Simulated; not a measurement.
Single-point calculation, with input and output: In27As26S (part 1 of 2)

The run: single-point calculation of In27As26S (defect cell, 54 atoms in the cell). Method and program: DFT PBE, scalar-relativistic, plane waves, PAW, spin-polarised.

The structure derives from an entry of the Crystallography Open Database.

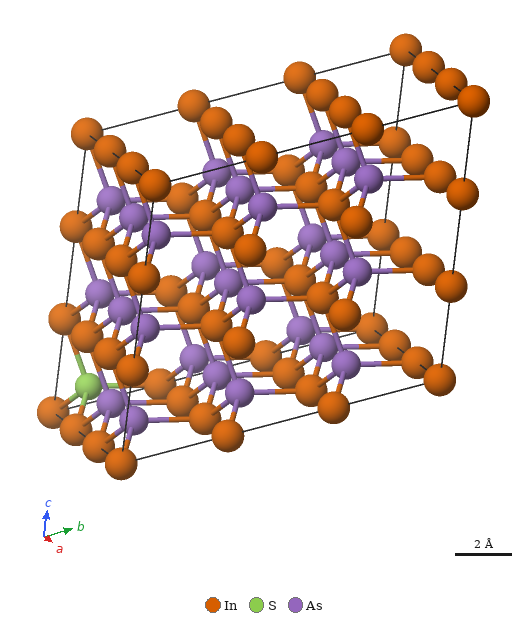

Fig. 1: The structure as given in the input (ball-and-stick view of the cell of the calculation, seen slightly off an axis). Near neighbours in the crystal (not all of them lie inside the picture): In has 3 As at 2.60 to 2.61 Å and 1 S at 2.63 Å; In has 4 As at 2.61 to 2.63 Å; S has 4 In at 2.63 Å; As has 4 In at 2.60 to 2.63 Å.

The input
```yaml
crystal:
  lattice:
    - [0.0, 9.054, 9.054]
    - [9.054, 0.0, 9.054]
    - [9.054, 9.054, 0.0]
  atoms:
    - { symbol: In, position: [-0.0003212084, -0.0003251337, -0.0003415272] }
    - { symbol: In, position: [-0.0007728838, -0.0003204729, 0.3351506343] }
    - { symbol: In, position: [-7.49e-06, 0.0001377917, 0.6669787292] }
    - { symbol: In, position: [-0.0003036926, 0.3348770555, -0.0009668017] }
    - { symbol: In, position: [-0.000393169, 0.3338015226, 0.3333232902] }
    - { symbol: In, position: [-0.0003015925, 0.3338388665, 0.6660170672] }
    - { symbol: In, position: [1.7584e-06, 0.6667971534, -4.18116e-05] }
    - { symbol: In, position: [-0.0003922996, 0.6664094128, 0.3336189876] }
    - { symbol: In, position: [-6.59314e-05, 0.666930602, 0.6665569684] }
    - { symbol: In, position: [0.3348005424, -0.000117923, -0.0007503382] }
    - { symbol: In, position: [0.3336650673, -0.0004346488, 0.3336081494] }
    - { symbol: In, position: [0.3337150816, -0.0003039009, 0.6661366617] }
    - { symbol: In, position: [0.3336131744, 0.3338859673, -0.0005377759] }
    - { symbol: In, position: [0.3333590624, 0.333431312, 0.3332441052] }
    - { symbol: In, position: [0.3338293184, 0.3340543775, 0.6658782702] }
    - { symbol: In, position: [0.3336908196, 0.6665058876, -0.0005379666] }
    - { symbol: In, position: [0.333618219, 0.6667238063, 0.3335555854] }
    - { symbol: In, position: [0.3331636815, 0.6667495273, 0.6667546598] }
    - { symbol: In, position: [0.6667148746, 0.0001722025, 2.56614e-05] }
    - { symbol: In, position: [0.6663090524, -0.0003233452, 0.3335996713] }
    - { symbol: In, position: [0.6664801181, 0.0001545087, 0.6667662492] }
    - { symbol: In, position: [0.6663987074, 0.3338129319, -0.0004764755] }
    - { symbol: In, position: [0.6664543619, 0.3339454556, 0.3333799119] }
    - { symbol: In, position: [0.6667919188, 0.3332117277, 0.6667121629] }
    - { symbol: In, position: [0.6664301614, 0.6669145082, -5.7567e-06] }
    - { symbol: In, position: [0.666851162, 0.6667769291, 0.3330466706] }
    - { symbol: In, position: [0.6668013909, 0.6668393447, 0.6666470162] }
    - { symbol: S, position: [0.0832651042, 0.0835536291, 0.0835010702] }
    - { symbol: As, position: [0.0836993983, 0.0838494065, 0.415774192] }
    - { symbol: As, position: [0.0838034714, 0.0839063662, 0.7505130358] }
    - { symbol: As, position: [0.0837501591, 0.4156182433, 0.0834878537] }
    - { symbol: As, position: [0.083463753, 0.4166972019, 0.416291383] }
    - { symbol: As, position: [0.0838738459, 0.4158353961, 0.7497773327] }
    - { symbol: As, position: [0.0838130205, 0.7503872252, 0.0837441262] }
    - { symbol: As, position: [0.0836911737, 0.7505094567, 0.4154119108] }
    - { symbol: As, position: [0.083283196, 0.7501603451, 0.7499933313] }
    - { symbol: As, position: [0.4154810475, 0.0839618536, 0.083711741] }
    - { symbol: As, position: [0.4165636535, 0.0835333411, 0.4164277838] }
    - { symbol: As, position: [0.415360576, 0.0840889709, 0.7500669944] }
    - { symbol: As, position: [0.4166165484, 0.4167679031, 0.0833595877] }
    - { symbol: As, position: [0.4167348984, 0.4170417469, 0.4161523051] }
    - { symbol: As, position: [0.4169291187, 0.4168906556, 0.7497508867] }
    - { symbol: As, position: [0.4152347769, 0.7506619386, 0.0836883201] }
    - { symbol: As, position: [0.4169251072, 0.7498097659, 0.4168953557] }
    - { symbol: As, position: [0.4169206175, 0.7498923238, 0.749740382] }
    - { symbol: As, position: [0.7504601544, 0.0838968252, 0.0837157409] }
    - { symbol: As, position: [0.7499915857, 0.0839744508, 0.4156293181] }
    - { symbol: As, position: [0.7499903288, 0.0833569428, 0.7500517897] }
    - { symbol: As, position: [0.750408596, 0.4157522253, 0.0834770017] }
    - { symbol: As, position: [0.7498372071, 0.4168710454, 0.4168570893] }
    - { symbol: As, position: [0.7498663157, 0.4169642358, 0.7497598652] }
    - { symbol: As, position: [0.7499753808, 0.7501800083, 0.0832005059] }
    - { symbol: As, position: [0.7498358165, 0.7498967585, 0.4168268655] }
    - { symbol: As, position: [0.7499320495, 0.7501681449, 0.7500566073] }
magnetization:
  spin_polarized: true
basis:
  ecutwfc: 420
  fft_grid_basis: typed
kpoints:
  mp_grid: { grid: [1, 1, 1] }
hamiltonian:
  xc: pbe
  pseudopotentials: { kind: paw }
scf:
  occupations: { method: gaussian, width: 0.05 }
  n_extra_bands: 20
output:
  forces: true
  stress: false
  eigenvalues: true
  bader: false
  write_density: false
  volumetric_format: npy
  populations: true
  band_densities:
    - { e_range: [-0.25, 0.25] }
    - { e_range: [-1.2, 0.0] }
    - { e_range: [0.0, 1.2] }
    - { e_range: [-0.06, 0.0] }
    - { e_range: [-0.32, -0.26] }
    - { e_range: [0.75, 0.81] }
    - { e_range: [-0.84, -0.75] }
  dos:
    e_range: [-30, 8]
    de: 0.02
    method: { smearing: { sigma: 0.03, scheme: gaussian } }
    projected: { site_lists: { As: [As], In: [In], S: [S] } }
checkpoint:
  read: start.run
  write: ck
  compress: false
  write_wavefunctions: false
  write_every: 100000
```

Hardware: 8 threads of Intel Xeon (Granite Rapids), 32 GiB of memory available, shared host.

Launch command:
```bash
dft run input.yaml --threads 8 --pin off --max-ram 16384MiB --backend cpu --events-out ev --progress --plain --runs-dir out
```

What the program printed
```
Warning: checkpoint.read: spin seed differs: saved 9bbb9690d5af…, current fabeab18c3a5…; the loaded state replaces the seed-built initial guess (but the starting_ns of a DFT+U solve that opens without the state's occupation matrices), so the run may converge into the producing seed's basin, or, where the symmetry group that follows from this deck's starting moments and starting_ns does not hold the saved magnetisation, lose that magnetisation at its first build. Where atoms have moved since the state was saved, this difference can also decide whether moments are moved with them. A self-consistent run of this deck without the state starts from its starting moments and, under a DFT+U term, its starting_ns
scf.n_extra_bands = 20 over 374 filled bands (N_el = 747.0): the run solves 394 bands
Engine: dft, x86_64-unknown-linux-gnu
Pseudopotentials: kind: paw
Pseudopotential: In, paw, valence charge 13, recommended cutoff 420 eV (normal), In.paw
Pseudopotential: S, paw, valence charge 6, recommended cutoff 420 eV (normal), S.paw
Pseudopotential: As, paw, valence charge 15, recommended cutoff 420 eV (normal), As.paw
Functional definition: PBE
  parameter kappa = 0.804
  parameter beta = 0.06672455060314922
  exchange = pbe_x(kappa = kappa, mu = beta*pi^2/3)
  correlation = pbe_c(beta = beta)
Crystal: 54 atoms, lattice volume = 1484.402 Å³
Basis set: ecut = 420 eV, 29003 PW (Γ), exchange–correlation on 180×180×180 points (8 copies of the dense FFT grid, shifted against one another)
Bands: 394, of which v1, the nominal top of the filled ones, is band 374 counted from 1 (373 counted from 0)
Symmetry: 1 space group operations
Space group: P1 (ITA 1), of the structure as read, at distance tolerance 1.1e-4 Å
k-points: 1
Non-local potential: In, projectors of the file, l = 0: 2, l = 1: 2, l = 2: 2, l = 3: 2
Non-local potential: S, projectors of the file, l = 0: 2, l = 1: 2, l = 2: 2
Non-local potential: As, projectors of the file, l = 0: 2, l = 1: 2, l = 2: 3, l = 3: 1
PAW form: soft (Blöchl's): semilocal exchange-correlation on the pseudo side does not see the compensation charge
PAW one-centre angular grid: In, 590 points (default); XC on 64 Gauss nodes
PAW one-centre angular grid: S, 110 points (default); XC on 64 Gauss nodes
PAW one-centre angular grid: As, 590 points (default); XC on 64 Gauss nodes
Initial density: read from a saved state, or passed on in memory by an earlier SCF of this step, an earlier step, the calling program or the single point that the run made first
Stability of the state it starts from, as read at its close in the collinear treatment: not read negative (Ritz values of 1 − χ₀K, real part plus size of imaginary part, from 0.87 to 1.1, by its mixing steps under no symmetry); its run was given moments
Initial wavefunctions: pseudopotential atomic-orbital guess
Functional: x = pbe(κ = 0.804, μ = 0.2195149727645171), c = pbe(β = 0.06672455060314922)
iter 1 solved again at ethr=1.41e-8 eV; its pass at ethr=3.10e-3 eV (dr2=1.05e-4 eV) is discarded
SCF iter   1: F=—  HF=-278304.039807 eV  |F-HF|=—  |Δ(HF+E_count)|=         —  Δρ=1.73e-6 (↑1.58e-6 ↓1.73e-6)  dr2=9.26e-8  dr2_m=2.16e-8  M=0.003 μB ∫|m|=0.003 μB  β_m=0.30  ethr=1.41e-8  ⟨swp⟩=3.0  Hψ=5096  notcnv=0
preconditioner: auto → Resta (q_TF=auto, 2.433 Å⁻¹)  ε∞=4.3  [insulator: Δε(μ)=0.815 eV  Ē_g=11.745 eV  σ=0.050 eV  W_gap=0.83  n_scr=338 (ndim 8)  ℏωp=21.3 eV  f_vac=0.112  D(μ)=42.40/eV (n_scr^D=282)  ε∞_Penn≈4.3]
spin=Collinear: Resta preconditioning applied to the charge; magnetization (m = ρ↑ − ρ↓) channel mixes plain (no charge-response kernel on spin).
SCF iter   2: F=—  HF=-278304.040563 eV  |F-HF|=—  |Δ(HF+E_count)|=   7.56e-4  Δρ=1.40e-6 (↑1.32e-6 ↓1.40e-6)  dr2=5.12e-8  dr2_m=1.57e-8  M=0.002 μB ∫|m|=0.003 μB  β_m=0.65  ethr=1.24e-11  ⟨swp⟩=7.0  Hψ=2622  notcnv=0
SCF iter   3: F=-278304.040563 eV  HF=-278304.040563 eV  |F-HF|=9.26e-9  |Δ(HF+E_count)|=   8.04e-8  Δρ=6.32e-7 (↑5.98e-7 ↓6.32e-7)  dr2=7.09e-9  dr2_m=4.23e-9  M=0.002 μB ∫|m|=0.002 μB  ethr=6.86e-12  ⟨swp⟩=1.5  Hψ=2090  notcnv=0
SCF 1 converged in 3 iterations: F = -278304.040563 eV  dr2 = 7.09e-9
  greatest PAW one-centre occupation: 0.999 electrons in one spin orbital (limit 2), on the As atom at site 34 (counted from 0), in its partial waves of l = 2
NSCF: frozen V_eff on 1 k-points
SCF converged after 3 iterations
Magnetization: 0.0015 μB (373.5008 up, 373.4992 down)
Absolute magnetization: 0.0017 μB (∫|ρ↑−ρ↓|, with the PAW one-centre terms)
Spin contamination: 0.0000 ħ² per cell (⟨S²⟩ above its minimum at these occupations)
Per-site moments (μB) at R_I (Å): [(1.7594958604646195e-7, 1.0745010648020075), (1.945973472481512e-7, 1.0746336410317716), (2.9933145361728034e-7, 1.078040823812024), (1.7209641502488525e-7, 1.074954853898032), (1.978056700565463e-6, 1.0769358673780003), (1.96506972222152e-6, 1.07695652996696), (2.8778801032941915e-7, 1.0779851420485607), (1.977079826349498e-6, 1.076900136588281), (3.023224221296427e-7, 1.0781456518765073), (1.7578163939261162e-7, 1.074672916358826), (1.97439110661026e-6, 1.0767887735379238), (1.967453164007297e-6, 1.0768848050534698), (1.9677202469417886e-6, 1.076892347744743), (2.9050855831094047e-6, 1.0776386725685754), (1.9696210258573097e-6, 1.076958302343525), (1.9573508089076025e-6, 1.076936541303463), (1.976067505237578e-6, 1.0767717567318118), (1.8714449829270743e-6, 1.0775303153596556), (2.8334188304245567e-7, 1.0780243697518854), (1.97284734930989e-6, 1.0770424648554002), (2.9953190519854316e-7, 1.0780780231369245), (1.967686151603822e-6, 1.077117886509644), (1.9761033166996892e-6, 1.0769308147323948), (1.8726700000459197e-6, 1.0775105032744932), (2.8237331837076853e-7, 1.0778680926489466), (1.8883649201570052e-6, 1.0774735187201696), (1.8796916504290262e-6, 1.0773630786280137), (6.920534279997719e-6, 1.0837764029858175), (2.983033111242722e-5, 1.075029483996469), (2.9721129912855087e-5, 1.0745010648020075), (2.9594582520909874e-5, 1.074954853898032), (3.610731405780174e-5, 1.076900136588281), (2.98296916202221e-5, 1.074971598861064), (2.9613868097731146e-5, 1.0751046278147747), (2.9779984931358512e-5, 1.0746336410317716), (3.833085649547644e-5, 1.0776213977589668), (2.9551234402521944e-5, 1.07483931069128), (3.6018443466999504e-5, 1.0767887735379238), (2.9736804745973057e-5, 1.074672916358826), (3.605002198163055e-5, 1.0770108457430076), (3.606904022421924e-5, 1.0767717567318118), (4.446073395008594e-5, 1.076892347744743), (2.959712659786351e-5, 1.0748413065240763), (4.447863537468587e-5, 1.076983825623665), (4.447049229022132e-5, 1.076936541303463), (2.951795354006814e-5, 1.07481140388586), (2.9776981839176965e-5, 1.074905740087088), (3.8303943225426715e-5, 1.0775105032744932), (2.963674009766226e-5, 1.0751136186555539), (4.453624445195826e-5, 1.0771439450312248), (4.453564748129805e-5, 1.077117886509644), (3.818299002380166e-5, 1.0774735187201696), (4.447971443481968e-5, 1.0771534842101438), (3.83108319156778e-5, 1.0775722140190531)]
Free energy (F): -278304.040563 eV
Harris-Foulkes:  -278304.040563 eV  (|F-HF|=9.26e-9)
Internal energy: -278303.987563 eV  (E = F + TS)
E sigma→0 (E₀):  -278304.014063 eV
Entropy (-TS):   -0.053000 eV (-0.981 meV/atom)
Fermi energy:    7.962711 eV
--- Per-component energies (eV) ---
  E_band       = -8041.894948
  E_kinetic    = 9414.761495
  E_local      = -87157.289885  (includes V_loc(G=0)·N_el)
  E_nonlocal   = -7484.010374
  E_hartree    = 42118.579638
  E_xc         = -7980.368022
  E_vxc        = -4845.023633  (∫ρ·V_xc dr)
  E_paw        = -160526.746408  (= ΣΔE_a)
  E_vpaw       = -2207.483512  (= ΣTr[D̂ρ^β])
  E_aug_tail   = 0.000935  (compensation charges beyond the density's cutoff)
  E_ewald      = -66688.914943
  E_smearing   = -0.053000  (= −TS)
  E_closure    = 0.000000  (closes the sum)
  Σ components = -278304.040563   (vs F -278304.040563, Δ=0.00e0)
```

Run time: the run behind this (54 atoms in its input, 3 SCF iterations) took 17 s of wall time on 8 threads of Intel Xeon 6975P-C (Granite Rapids). The machine was shared with other jobs. The program was a development build.
